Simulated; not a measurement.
## C3H12InN: molecular dynamics (part 1 of 2)

C3H12InN, computed with UKS r2SCAN-rvv10/def2-SVP.

The geometry comes from this level: PBE0-D4/def2-TZVP. Figures and captions count atoms from 1; the log counts them from 0 in places.

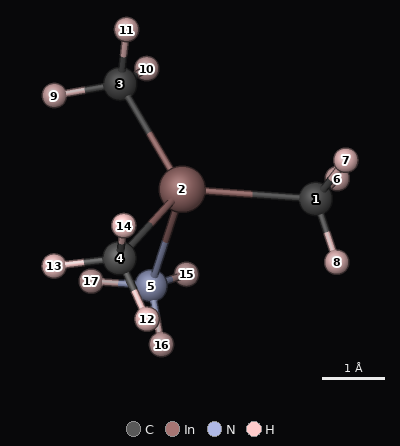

*The structure as given in the input (ball-and-stick view, seen at a tilt; atoms are numbered from 1 in the order of the input). Sticks mark near contacts.*

Bond lengths as drawn: C–H 1.09 Å, C–In 2.18 Å, H–N 1.01 Å and In–N 2.43 Å.

### The input
```yaml
crystal:
  periodic: [false, false, false]
  atoms:
    - {symbol: C, position_ang: [-1.122148, 0.920555, -1.742358]}
    - {symbol: In, position_ang: [0.197591, -0.143555, -0.375970]}
    - {symbol: C, position_ang: [2.157121, 0.697218, 0.064909]}
    - {symbol: C, position_ang: [-0.143010, -2.264469, -0.019946]}
    - {symbol: N, position_ang: [-0.875587, 0.631507, 1.667085]}
    - {symbol: H, position_ang: [-1.060139, 2.001961, -1.596673]}
    - {symbol: H, position_ang: [-0.846263, 0.713602, -2.779359]}
    - {symbol: H, position_ang: [-2.162586, 0.612229, -1.612536]}
    - {symbol: H, position_ang: [2.581475, 0.265558, 0.974913]}
    - {symbol: H, position_ang: [2.107086, 1.782193, 0.186389]}
    - {symbol: H, position_ang: [2.854129, 0.490901, -0.751137]}
    - {symbol: H, position_ang: [-1.210241, -2.494889, 0.029335]}
    - {symbol: H, position_ang: [0.325992, -2.592654, 0.911056]}
    - {symbol: H, position_ang: [0.283738, -2.861476, -0.829750]}
    - {symbol: H, position_ang: [-1.055761, 1.627703, 1.626670]}
    - {symbol: H, position_ang: [-1.760478, 0.160228, 1.813210]}
    - {symbol: H, position_ang: [-0.290121, 0.452988, 2.474462]}
basis:
  gaussian: {orbitals: def2-SVP}
magnetization: {spin_polarized: true, initial_magnetization: 0}
hamiltonian: {xc: {name: r2SCAN}, dispersion: rvv10}
md: {timestep: 1 fs, n_steps: 50, ensemble: nvt_nose_hoover, temperature: 500, initial_velocities: maxwell_boltzmann, seed: 818}
```

Command:
```bash
dft run in.yaml --threads 4 --pin off --events-out ev --progress --plain --max-ram 11315MiB
```

### The program's output
```
Functional definition: r2SCAN+rVV10
  name "r2SCAN+rVV10"
  cite "Furness, Kaplan, Ning, Perdew & Sun, J. Phys. Chem. Lett. 11, 8208 (2020) doi:10.1021/acs.jpclett.0c02405"
  cite "Furness, Kaplan, Ning, Perdew & Sun, J. Phys. Chem. Lett. 11, 9248 (2020) doi:10.1021/acs.jpclett.0c03077"
  cite "Vydrov & Van Voorhis, J. Chem. Phys. 133, 244103 (2010) doi:10.1063/1.3521275"
  cite "Sabatini, Gorni & de Gironcoli, Phys. Rev. B 87, 041108(R) (2013) doi:10.1103/PhysRevB.87.041108"
  cite "Ning et al., Phys. Rev. B 106, 075422 (2022) doi:10.1103/PhysRevB.106.075422"
  parent "r2scan"
  parameter k0 = 0.174
  parameter k1 = 0.065
  parameter a1 = 4.9479
  exchange = r2scan_x(k0 = k0, k1 = k1, a1 = a1)
  correlation = r2scan_c + rvv10(11.95, 0.0093)
1658 factors; their error is unknown
mean field evaluation 1: about -9941.2084 eV, gradient 6.9e1 eV
mean field evaluation 2: about -9921.5982 eV, gradient 8.7e1 eV
mean field evaluation 4: about -9963.6059 eV, gradient 4.9e0 eV
mean field evaluation 8: about -9963.7235 eV, gradient 4.0e-2 eV
mean field evaluation 16: about -9963.6747 eV, gradient 1.3e-5 eV
mean field -9963.67469509 eV, -366.1582914232 hartree, gradient 1.3e-5 eV, S^2 0.000000; 0 other end points of the search recorded, 0 dependent functions left out
the calculation of the forces begins
reference -9963.67471253 eV, -366.1582920641 hartree; 29, 29 occupied and 113, 113 virtual orbitals, 1658 factors
md step     0: t =     0.00 fs  T =   500.0 K  F+E_penalty+E_count = -9963.67469509 eV  E_kin = 0.969450 eV  conserved = -9962.70524509 eV  (31 SCF iters)
these checks for a lower state are left out or cut short: starts, cluster_reference, orbital_swaps, neighbouring_geometries, increment
1658 factors; their error is unknown
mean field -9963.55803711 eV, -366.1540043216 hartree, gradient 1.5e-5 eV, S^2 0.000000; 0 other end points of the search recorded, 0 dependent functions left out
the calculation of the forces begins
reference -9963.55805455 eV, -366.1540049624 hartree; 29, 29 occupied and 113, 113 virtual orbitals, 1658 factors
md step     1: t =     1.00 fs  T =   445.3 K  F+E_penalty+E_count = -9963.55803711 eV  E_kin = 0.863371 eV  conserved = -9962.69466893 eV  (32 SCF iters)
[... from here on the SCF iterations and repeated set-up lines of each step are left out, up to the last step ...]
md step     2: t =     2.00 fs  T =   357.1 K  F+E_penalty+E_count = -9963.37204342 eV  E_kin = 0.692386 eV  conserved = -9962.67967892 eV  (32 SCF iters)
md step     3: t =     3.00 fs  T =   332.2 K  F+E_penalty+E_count = -9963.32818322 eV  E_kin = 0.644188 eV  conserved = -9962.68407038 eV  (32 SCF iters)
md step     4: t =     4.00 fs  T =   350.7 K  F+E_penalty+E_count = -9963.37495475 eV  E_kin = 0.680023 eV  conserved = -9962.69510338 eV  (32 SCF iters)
md step     5: t =     5.00 fs  T =   336.5 K  F+E_penalty+E_count = -9963.34912411 eV  E_kin = 0.652440 eV  conserved = -9962.69699304 eV  (32 SCF iters)
md step     6: t =     6.00 fs  T =   270.8 K  F+E_penalty+E_count = -9963.21437792 eV  E_kin = 0.525138 eV  conserved = -9962.68970925 eV  (32 SCF iters)
md step     7: t =     7.00 fs  T =   206.8 K  F+E_penalty+E_count = -9963.08098513 eV  E_kin = 0.400926 eV  conserved = -9962.68069741 eV  (33 SCF iters)
md step     8: t =     8.00 fs  T =   202.7 K  F+E_penalty+E_count = -9963.07611524 eV  E_kin = 0.393081 eV  conserved = -9962.68386306 eV  (33 SCF iters)
md step     9: t =     9.00 fs  T =   240.4 K  F+E_penalty+E_count = -9963.15796695 eV  E_kin = 0.466191 eV  conserved = -9962.69286282 eV  (32 SCF iters)
md step    10: t =    10.00 fs  T =   259.5 K  F+E_penalty+E_count = -9963.19682040 eV  E_kin = 0.503060 eV  conserved = -9962.69518838 eV  (33 SCF iters)
md step    11: t =    11.00 fs  T =   238.6 K  F+E_penalty+E_count = -9963.15326422 eV  E_kin = 0.462592 eV  conserved = -9962.69248789 eV  (32 SCF iters)
md step    12: t =    12.00 fs  T =   198.1 K  F+E_penalty+E_count = -9963.07015652 eV  E_kin = 0.384074 eV  conserved = -9962.68828204 eV  (32 SCF iters)
md step    13: t =    13.00 fs  T =   172.7 K  F+E_penalty+E_count = -9963.01692567 eV  E_kin = 0.334753 eV  conserved = -9962.68474090 eV  (32 SCF iters)
md step    14: t =    14.00 fs  T =   180.0 K  F+E_penalty+E_count = -9963.03597189 eV  E_kin = 0.348935 eV  conserved = -9962.69000273 eV  (33 SCF iters)
md step    15: t =    15.00 fs  T =   188.4 K  F+E_penalty+E_count = -9963.05560084 eV  E_kin = 0.365273 eV  conserved = -9962.69375521 eV  (33 SCF iters)
md step    16: t =    16.00 fs  T =   175.5 K  F+E_penalty+E_count = -9963.02456011 eV  E_kin = 0.340236 eV  conserved = -9962.68825100 eV  (33 SCF iters)
md step    17: t =    17.00 fs  T =   167.5 K  F+E_penalty+E_count = -9963.00755190 eV  E_kin = 0.324794 eV  conserved = -9962.68719960 eV  (33 SCF iters)
md step    18: t =    18.00 fs  T =   173.0 K  F+E_penalty+E_count = -9963.02045556 eV  E_kin = 0.335521 eV  conserved = -9962.68993321 eV  (33 SCF iters)
md step    19: t =    19.00 fs  T =   182.3 K  F+E_penalty+E_count = -9963.03357617 eV  E_kin = 0.353409 eV  conserved = -9962.68579212 eV  (34 SCF iters)
md step    20: t =    20.00 fs  T =   218.2 K  F+E_penalty+E_count = -9963.10031657 eV  E_kin = 0.422992 eV  conserved = -9962.68370639 eV  (33 SCF iters)
md step    21: t =    21.00 fs  T =   286.5 K  F+E_penalty+E_count = -9963.24088773 eV  E_kin = 0.555420 eV  conserved = -9962.69286048 eV  (33 SCF iters)
md step    22: t =    22.00 fs  T =   330.1 K  F+E_penalty+E_count = -9963.33003755 eV  E_kin = 0.640034 eV  conserved = -9962.69868357 eV  (33 SCF iters)
md step    23: t =    23.00 fs  T =   314.2 K  F+E_penalty+E_count = -9963.29001022 eV  E_kin = 0.609113 eV  conserved = -9962.69096806 eV  (33 SCF iters)
md step    24: t =    24.00 fs  T =   288.2 K  F+E_penalty+E_count = -9963.23026749 eV  E_kin = 0.558783 eV  conserved = -9962.68290226 eV  (32 SCF iters)
md step    25: t =    25.00 fs  T =   306.5 K  F+E_penalty+E_count = -9963.26784008 eV  E_kin = 0.594264 eV  conserved = -9962.68637422 eV  (33 SCF iters)
md step    26: t =    26.00 fs  T =   351.0 K  F+E_penalty+E_count = -9963.36004584 eV  E_kin = 0.680563 eV  conserved = -9962.69385973 eV  (33 SCF iters)
md step    27: t =    27.00 fs  T =   364.6 K  F+E_penalty+E_count = -9963.38897546 eV  E_kin = 0.706945 eV  conserved = -9962.69817055 eV  (33 SCF iters)
md step    28: t =    28.00 fs  T =   318.2 K  F+E_penalty+E_count = -9963.29061147 eV  E_kin = 0.616897 eV  conserved = -9962.69157756 eV  (32 SCF iters)
md step    29: t =    29.00 fs  T =   259.8 K  F+E_penalty+E_count = -9963.16400473 eV  E_kin = 0.503674 eV  conserved = -9962.67969621 eV  (33 SCF iters)
md step    30: t =    30.00 fs  T =   265.9 K  F+E_penalty+E_count = -9963.17574649 eV  E_kin = 0.515498 eV  conserved = -9962.68103148 eV  (32 SCF iters)
md step    31: t =    31.00 fs  T =   328.8 K  F+E_penalty+E_count = -9963.30804162 eV  E_kin = 0.637505 eV  conserved = -9962.69298084 eV  (32 SCF iters)
md step    32: t =    32.00 fs  T =   365.6 K  F+E_penalty+E_count = -9963.38506503 eV  E_kin = 0.708953 eV  conserved = -9962.70054627 eV  (33 SCF iters)
md step    33: t =    33.00 fs  T =   322.8 K  F+E_penalty+E_count = -9963.29495222 eV  E_kin = 0.625934 eV  conserved = -9962.69546622 eV  (32 SCF iters)
md step    34: t =    34.00 fs  T =   244.7 K  F+E_penalty+E_count = -9963.12602983 eV  E_kin = 0.474492 eV  conserved = -9962.67968910 eV  (32 SCF iters)
md step    35: t =    35.00 fs  T =   233.8 K  F+E_penalty+E_count = -9963.10276261 eV  E_kin = 0.453325 eV  conserved = -9962.67907510 eV  (33 SCF iters)
md step    36: t =    36.00 fs  T =   290.7 K  F+E_penalty+E_count = -9963.22924529 eV  E_kin = 0.563579 eV  conserved = -9962.69699020 eV  (33 SCF iters)
md step    37: t =    37.00 fs  T =   304.9 K  F+E_penalty+E_count = -9963.25832705 eV  E_kin = 0.591258 eV  conserved = -9962.70036067 eV  (33 SCF iters)
md step    38: t =    38.00 fs  T =   247.2 K  F+E_penalty+E_count = -9963.13065802 eV  E_kin = 0.479282 eV  conserved = -9962.68653822 eV  (33 SCF iters)
md step    39: t =    39.00 fs  T =   198.8 K  F+E_penalty+E_count = -9963.02958874 eV  E_kin = 0.385450 eV  conserved = -9962.68085883 eV  (33 SCF iters)
md step    40: t =    40.00 fs  T =   206.6 K  F+E_penalty+E_count = -9963.04697802 eV  E_kin = 0.400512 eV  conserved = -9962.68465220 eV  (32 SCF iters)
md step    41: t =    41.00 fs  T =   249.8 K  F+E_penalty+E_count = -9963.13275625 eV  E_kin = 0.484339 eV  conserved = -9962.68830932 eV  (32 SCF iters)
md step    42: t =    42.00 fs  T =   294.7 K  F+E_penalty+E_count = -9963.22192721 eV  E_kin = 0.571339 eV  conserved = -9962.69257126 eV  (33 SCF iters)
md step    43: t =    43.00 fs  T =   311.4 K  F+E_penalty+E_count = -9963.25282917 eV  E_kin = 0.603741 eV  conserved = -9962.69345233 eV  (33 SCF iters)
md step    44: t =    44.00 fs  T =   299.3 K  F+E_penalty+E_count = -9963.22160330 eV  E_kin = 0.580388 eV  conserved = -9962.68802910 eV  (33 SCF iters)
md step    45: t =    45.00 fs  T =   296.8 K  F+E_penalty+E_count = -9963.21067562 eV  E_kin = 0.575524 eV  conserved = -9962.68440624 eV  (32 SCF iters)
md step    46: t =    46.00 fs  T =   323.0 K  F+E_penalty+E_count = -9963.26567060 eV  E_kin = 0.626347 eV  conserved = -9962.69116851 eV  (32 SCF iters)
md step    47: t =    47.00 fs  T =   341.0 K  F+E_penalty+E_count = -9963.29990182 eV  E_kin = 0.661130 eV  conserved = -9962.69344191 eV  (33 SCF iters)
md step    48: t =    48.00 fs  T =   330.2 K  F+E_penalty+E_count = -9963.27329412 eV  E_kin = 0.640232 eV  conserved = -9962.69063359 eV  (33 SCF iters)
md step    49: t =    49.00 fs  T =   300.6 K  F+E_penalty+E_count = -9963.21300743 eV  E_kin = 0.582738 eV  conserved = -9962.69061393 eV  (33 SCF iters)
these checks for a lower state are left out or cut short: starts, cluster_reference, orbital_swaps, neighbouring_geometries, increment
1658 factors; their error is unknown
mean field -9963.12576515 eV, -366.1381186201 hartree, gradient 1.9e-5 eV, S^2 0.000000; 0 other end points of the search recorded, 0 dependent functions left out
the calculation of the forces begins
reference -9963.12578266 eV, -366.1381192634 hartree; 29, 29 occupied and 113, 113 virtual orbitals, 1658 factors
1658 factors; their error is unknown
mean field evaluation 416: about -9963.1771 eV, gradient 1.1e-1 eV
mean field -9963.12576515 eV, -366.1381186201 hartree, gradient 1.9e-5 eV, S^2 0.000000; 1 other end points of the search recorded, 0 dependent functions left out
the calculation of the forces begins
reference -9963.12578266 eV, -366.1381192634 hartree; 29, 29 occupied and 113, 113 virtual orbitals, 1658 factors
md step    50: t =    50.00 fs  T =   258.9 K  F+E_penalty+E_count = -9963.12576515 eV  E_kin = 0.502041 eV  conserved = -9962.68657366 eV  (34 SCF iters)
```

The run behind this (17 atoms in its input) took 8.4 min on 4 threads of Arm Neoverse V1. The host was shared, so the time is rough. The program was a development build.
